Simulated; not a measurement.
# BH$_{2}$F$_{3}$: molecular dynamics (part 1 of 2)

System: BH$_{2}$F$_{3}$.
Method: RKS PBE0-D4/def2-SVP.

Some settings of this run were made unusual or wrong on purpose. Figures and captions count atoms from 1; the log counts them from 0 in places.

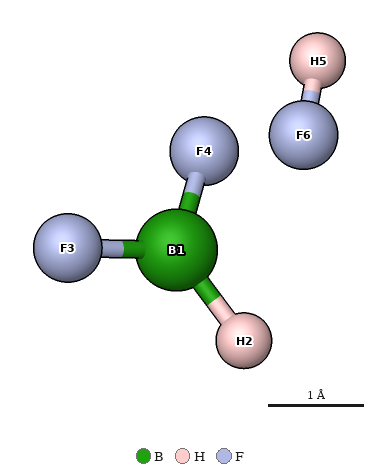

Figure 1. The input geometry (ball-and-stick view, seen at a tilt; atoms are numbered from 1 in the order of the input). Bond lengths as drawn: B–F 1.31 to 1.32 Å, B–H 1.19 Å and F–H 0.92 Å.

**Outcome**

```csv
quantity,value
outcome,finished
mean temperature over the second half,4168 K
trajectory,"25 steps, 12.5 fs"
ensemble,nvt_nose_hoover
temperature in the input,8000 K
time step,0.5 fs
potential energy (last step),−8844.3275 eV
mean-field energy (last step),−8844.2829 eV
dispersion energy (last step),−0.0445 eV
SCF solution under orbital rotations (last step),stable
largest force (length of the vector) (last step),16.266 eV/Å
dipole moment (last step),1.75 D
hardware,"2 threads of Arm Neoverse V1, 23 GiB of memory available, shared host"
wall time,23 s (CPU time 43 s)
peak memory,0.38 GiB
```

A setting was made wrong on purpose: far too hot. The run converged all the same; its numbers are those of the faulty input and shouldn't be used. So short a trajectory is not equilibrated. The mean temperature stays far from the 8000 K of the thermostat over the second half: the run isn't equilibrated.

**The input**
```yaml
crystal:
  periodic: [false, false, false]
  atoms:
    - {symbol: B, position_ang: [-0.445688, -0.100956, -0.743211]}
    - {symbol: H, position_ang: [0.135255, 0.651285, -1.458231]}
    - {symbol: F, position_ang: [-0.323805, -1.402027, -0.871418]}
    - {symbol: F, position_ang: [-1.314976, 0.346958, 0.147698]}
    - {symbol: H, position_ang: [0.680687, 0.365338, 1.799999]}
    - {symbol: F, position_ang: [1.268627, 0.139402, 1.125262]}
basis:
  gaussian: {orbitals: def2-SVP}
hamiltonian: {xc: pbe0, dispersion: d4}
md: {n_steps: 25, timestep: 0.5, temperature: 8000, ensemble: nvt_nose_hoover, seed: 783, initial_velocities: maxwell_boltzmann}
```

Launch command:
```bash
dft run in.yaml --threads 2 --pin off --events-out ev --progress --plain --max-ram 4352MiB
```

**Log**
```
Functional definition: PBE0
  name "PBE0"
  cite "Adamo & Barone, J. Chem. Phys. 110, 6158 (1999) doi:10.1063/1.478522"
  cite "Perdew, Burke & Ernzerhof, Phys. Rev. Lett. 77, 3865 (1996) doi:10.1103/PhysRevLett.77.3865"
  parent pbe
  parameter a = 0.25
  parameter kappa = 0.804
  parameter beta = 0.06672455060314922
  exchange = (1 - a)*pbe_x(kappa = kappa, mu = beta*pi^2/3) + a*exact_x
  correlation = pbe_c(beta = beta)
693 factors; integrals over basis functions are off by at most 3.4e-4 eV
mean field evaluation 1: about -8844.4991 eV, gradient 4.0e1 eV
mean field evaluation 2: about -8843.1349 eV, gradient 5.1e1 eV
mean field evaluation 4: about -8846.7930 eV, gradient 1.1e0 eV
mean field evaluation 8: about -8846.8408 eV, gradient 2.8e-2 eV
mean field -8846.84080129 eV, -325.1154028432 hartree, gradient 6.5e-5 eV, S^2 0.000000; 0 other end points of the search recorded, 0 dependent functions left out
the calculation of the forces begins
reference -8846.84082110 eV, -325.1154035713 hartree; 17, 17 occupied and 49, 49 virtual orbitals, 693 factors
md step     0: t =     0.00 fs  T =  8000.0 K  F+E_penalty+E_count = -8846.88620669 eV  E_kin = 4.136320 eV  conserved = -8842.74988672 eV  (23 SCF iters)
these checks for a lower state are left out or cut short: starts, cluster_reference, orbital_swaps, neighbouring_geometries, increment
693 factors; integrals over basis functions are off by at most 3.5e-4 eV
mean field evaluation 16: about -8846.7635 eV, gradient 2.7e-1 eV
mean field -8846.76370957 eV, -325.1125697748 hartree, gradient 8.0e-6 eV, S^2 0.000000; 0 other end points of the search recorded, 0 dependent functions left out
[... from here on the field's lines of each further geometry are left out, up to the last ...]
md step     1: t =     0.50 fs  T =  7866.5 K  F+E_penalty+E_count = -8846.80993783 eV  E_kin = 4.067300 eV  conserved = -8842.74263815 eV  (29 SCF iters, 3 dispersion substeps)
md step     2: t =     1.00 fs  T =  7452.4 K  F+E_penalty+E_count = -8846.58935541 eV  E_kin = 3.853210 eV  conserved = -8842.73615064 eV  (29 SCF iters, 3 dispersion substeps)
md step     3: t =     1.50 fs  T =  6915.6 K  F+E_penalty+E_count = -8846.30855435 eV  E_kin = 3.575653 eV  conserved = -8842.73292368 eV  (29 SCF iters, 3 dispersion substeps)
md step     4: t =     2.00 fs  T =  6342.7 K  F+E_penalty+E_count = -8846.01188099 eV  E_kin = 3.279421 eV  conserved = -8842.73252080 eV  (29 SCF iters, 3 dispersion substeps)
md step     5: t =     2.50 fs  T =  5752.3 K  F+E_penalty+E_count = -8845.70681593 eV  E_kin = 2.974195 eV  conserved = -8842.73275007 eV  (29 SCF iters, 3 dispersion substeps)
md step     6: t =     3.00 fs  T =  5150.0 K  F+E_penalty+E_count = -8845.39491457 eV  E_kin = 2.662759 eV  conserved = -8842.73238520 eV  (29 SCF iters, 3 dispersion substeps)
md step     7: t =     3.50 fs  T =  4552.6 K  F+E_penalty+E_count = -8845.08489893 eV  E_kin = 2.353901 eV  conserved = -8842.73136161 eV  (30 SCF iters, 3 dispersion substeps)
md step     8: t =     4.00 fs  T =  3994.1 K  F+E_penalty+E_count = -8844.79472800 eV  E_kin = 2.065097 eV  conserved = -8842.73015995 eV  (30 SCF iters, 3 dispersion substeps)
md step     9: t =     4.50 fs  T =  3513.1 K  F+E_penalty+E_count = -8844.54485987 eV  E_kin = 1.816428 eV  conserved = -8842.72915430 eV  (30 SCF iters, 3 dispersion substeps)
md step    10: t =     5.00 fs  T =  3142.7 K  F+E_penalty+E_count = -8844.35242740 eV  E_kin = 1.624876 eV  conserved = -8842.72849422 eV  (30 SCF iters, 3 dispersion substeps)
md step    11: t =     5.50 fs  T =  2904.4 K  F+E_penalty+E_count = -8844.22872613 eV  E_kin = 1.501715 eV  conserved = -8842.72820144 eV  (30 SCF iters, 3 dispersion substeps)
md step    12: t =     6.00 fs  T =  2808.2 K  F+E_penalty+E_count = -8844.17874224 eV  E_kin = 1.451935 eV  conserved = -8842.72827835 eV  (30 SCF iters, 3 dispersion substeps)
md step    13: t =     6.50 fs  T =  2851.4 K  F+E_penalty+E_count = -8844.20118020 eV  E_kin = 1.474270 eV  conserved = -8842.72870711 eV  (29 SCF iters, 3 dispersion substeps)
md step    14: t =     7.00 fs  T =  3019.3 K  F+E_penalty+E_count = -8844.28845300 eV  E_kin = 1.561123 eV  conserved = -8842.72951419 eV  (29 SCF iters, 3 dispersion substeps)
md step    15: t =     7.50 fs  T =  3285.3 K  F+E_penalty+E_count = -8844.42659830 eV  E_kin = 1.698610 eV  conserved = -8842.73063909 eV  (25 SCF iters, 3 dispersion substeps)
md step    16: t =     8.00 fs  T =  3612.8 K  F+E_penalty+E_count = -8844.59657033 eV  E_kin = 1.867977 eV  conserved = -8842.73180746 eV  (29 SCF iters, 3 dispersion substeps)
md step    17: t =     8.50 fs  T =  3965.5 K  F+E_penalty+E_count = -8844.77888728 eV  E_kin = 2.050308 eV  conserved = -8842.73246655 eV  (29 SCF iters, 3 dispersion substeps)
md step    18: t =     9.00 fs  T =  4321.7 K  F+E_penalty+E_count = -8844.96200785 eV  E_kin = 2.234474 eV  conserved = -8842.73221041 eV  (29 SCF iters, 3 dispersion substeps)
md step    19: t =     9.50 fs  T =  4681.6 K  F+E_penalty+E_count = -8845.14676122 eV  E_kin = 2.420555 eV  conserved = -8842.73179528 eV  (29 SCF iters, 3 dispersion substeps)
md step    20: t =    10.00 fs  T =  5049.7 K  F+E_penalty+E_count = -8845.33805984 eV  E_kin = 2.610923 eV  conserved = -8842.73376430 eV  (29 SCF iters, 3 dispersion substeps)
md step    21: t =    10.50 fs  T =  5370.2 K  F+E_penalty+E_count = -8845.50916347 eV  E_kin = 2.776613 eV  conserved = -8842.74033981 eV  (29 SCF iters, 3 dispersion substeps)
md step    22: t =    11.00 fs  T =  5479.2 K  F+E_penalty+E_count = -8845.57420231 eV  E_kin = 2.832985 eV  conserved = -8842.75026266 eV  (29 SCF iters, 3 dispersion substeps)
md step    23: t =    11.50 fs  T =  5153.8 K  F+E_penalty+E_count = -8845.41221564 eV  E_kin = 2.664728 eV  conserved = -8842.75780997 eV  (29 SCF iters, 3 dispersion substeps)
md step    24: t =    12.00 fs  T =  4281.5 K  F+E_penalty+E_count = -8844.95566419 eV  E_kin = 2.213700 eV  conserved = -8842.75346317 eV  (29 SCF iters, 3 dispersion substeps)
the calculation of the forces begins
reference -8844.28294159 eV, -325.0214032332 hartree; 17, 17 occupied and 49, 49 virtual orbitals, 695 factors
695 factors; integrals over basis functions are off by at most 4.4e-4 eV
mean field -8844.28292290 eV, -325.0214025462 hartree, gradient 9.1e-6 eV, S^2 0.000000; 1 other end points of the search recorded, 0 dependent functions left out
the calculation of the forces begins
reference -8844.28294159 eV, -325.0214032332 hartree; 17, 17 occupied and 49, 49 virtual orbitals, 695 factors
md step    25: t =    12.50 fs  T =  3112.1 K  F+E_penalty+E_count = -8844.32746848 eV  E_kin = 1.609078 eV  conserved = -8842.73085523 eV  (26 SCF iters, 3 dispersion substeps)
```

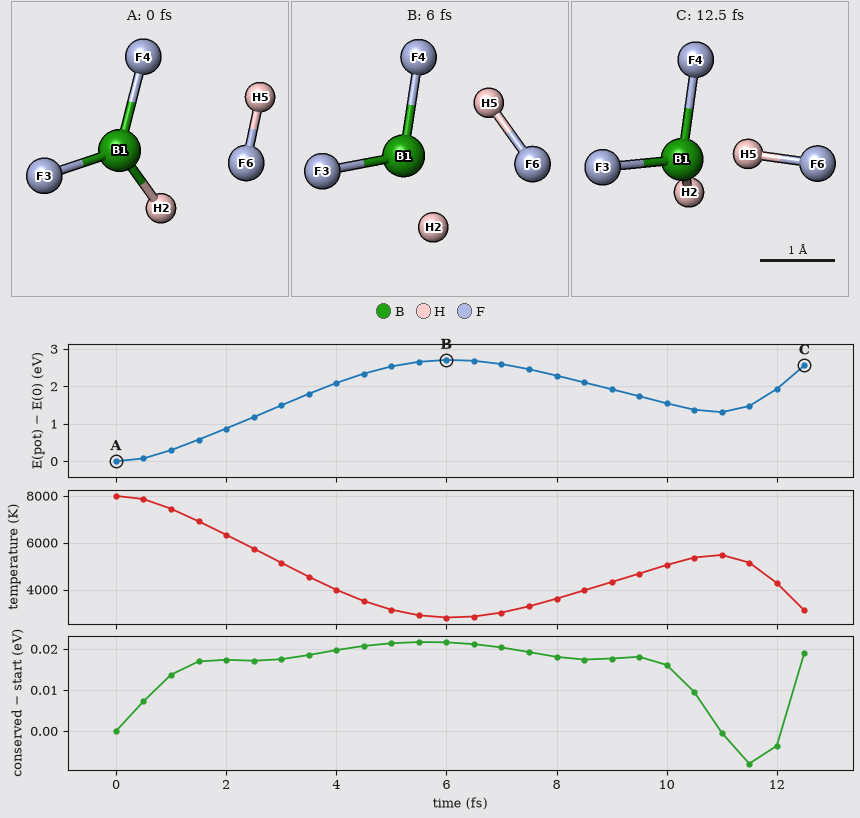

Figure 2. Frames of the molecular dynamics (ball-and-stick, seen at a tilt) above the curves, on which the letters mark them. The trajectory kept here has 26 frames over 12.5 fs. The temperature starts at 8000 K, ranges from 2808 to 8000 K and averages 4168 K over the second half. The potential energy ends 2.559 eV above its first value. The conserved quantity stays within 0.03 eV. After an unweighted best fit of the last frame on the first, the root-mean-square displacement is 0.47 Å, and H5 has moved furthest (0.83 Å).

```
Total energy: -8844.32748717 eV, -325.0230402531 hartree
Atom 0 at    -0.390223     0.000241    -0.901047 Å, force    -6.547055    -9.435444    11.519146 eV/Å
Atom 1 at    -0.338259     0.504871    -1.705993 Å, force     2.181496     6.705833    -9.610781 eV/Å
Atom 2 at    -0.447127    -1.372515    -0.830098 Å, force     2.529819     1.002356    -1.138149 eV/Å
Atom 3 at    -1.314919     0.251032     0.097713 Å, force     1.923149     2.045288    -0.833032 eV/Å
Atom 4 at     0.784563    -0.448464     0.876082 Å, force     1.493720     1.195269     1.521539 eV/Å
Atom 5 at     1.379945     0.199182     1.285901 Å, force    -1.581129    -1.513302    -1.458722 eV/Å
Dipole moment:     0.064159     0.015356    -0.357611 e Å
```

**Trajectory as extended XYZ (Å, eV, eV/Å), 26 frames, from step=0 to step=25**
```
6
Properties=species:S:1:pos:R:3:forces:R:3 step=0 time_fs=0.0 energy=-8846.88621 temperature=8000.0
B    -0.4457   -0.1010   -0.7432   -0.0161  -0.1304   0.2748
H     0.1353    0.6513   -1.4582    0.1147   0.1768  -0.1917
F    -0.3238   -1.4020   -0.8714   -0.0224  -0.0091   0.0049
F    -1.3150    0.3470    0.1477    0.0323  -0.0213   0.0148
H     0.6807    0.3653    1.8000   -0.0774   0.0109   0.0090
F     1.2686    0.1394    1.1253   -0.0311  -0.0269  -0.1119
6
Properties=species:S:1:pos:R:3:forces:R:3 step=1 time_fs=0.5 energy=-8846.80994 temperature=7866.5
B    -0.4397   -0.0978   -0.7438    0.4135   0.7842  -0.9378
H     0.1343    0.7058   -1.5524   -0.6499  -1.0044   1.0726
F    -0.3303   -1.4026   -0.8693    0.1384   0.1666  -0.0054
F    -1.3169    0.3421    0.1463    0.2380   0.0642  -0.0151
H     0.6498    0.3221    1.7622   -0.8217   0.2346   0.7880
F     1.2753    0.1424    1.1318    0.6817  -0.2451  -0.9023
6
Properties=species:S:1:pos:R:3:forces:R:3 step=2 time_fs=1.0 energy=-8846.58936 temperature=7452.4
B    -0.4336   -0.0944   -0.7447    0.4814   1.2569  -1.7546
H     0.1317    0.7580   -1.6440   -1.0260  -1.7432   1.9631
F    -0.3368   -1.4031   -0.8671    0.2840   0.3453  -0.0270
F    -1.3188    0.3373    0.1450    0.4310   0.1466  -0.0599
H     0.6170    0.2794    1.7262   -1.2972   0.2759   1.1481
F     1.2822    0.1454    1.1383    1.1269  -0.2814  -1.2696
6
Properties=species:S:1:pos:R:3:forces:R:3 step=3 time_fs=1.5 energy=-8846.30855 temperature=6915.6
B    -0.4274   -0.0908   -0.7459    0.3308   1.4086  -2.2414
H     0.1268    0.8059   -1.7310   -1.1586  -2.1567   2.5380
F    -0.3432   -1.4037   -0.8650    0.4169   0.5234  -0.0570
F    -1.3207    0.3325    0.1436    0.6108   0.2260  -0.1136
H     0.5810    0.2374    1.6931   -1.2468   0.1852   1.0076
F     1.2891    0.1483    1.1446    1.0469  -0.1866  -1.1337
6
Properties=species:S:1:pos:R:3:forces:R:3 step=4 time_fs=2.0 energy=-8846.01188 temperature=6342.7
B    -0.4212   -0.0869   -0.7477    0.0874   1.3905  -2.5317
H     0.1190    0.8487   -1.8118   -1.1757  -2.3932   2.9241
F    -0.3496   -1.4041   -0.8628    0.5398   0.6977  -0.0929
F    -1.3225    0.3277    0.1423    0.7773   0.3031  -0.1711
H     0.5421    0.1959    1.6623   -0.6241   0.0771   0.5033
F     1.2962    0.1512    1.1507    0.3953  -0.0753  -0.6317
```
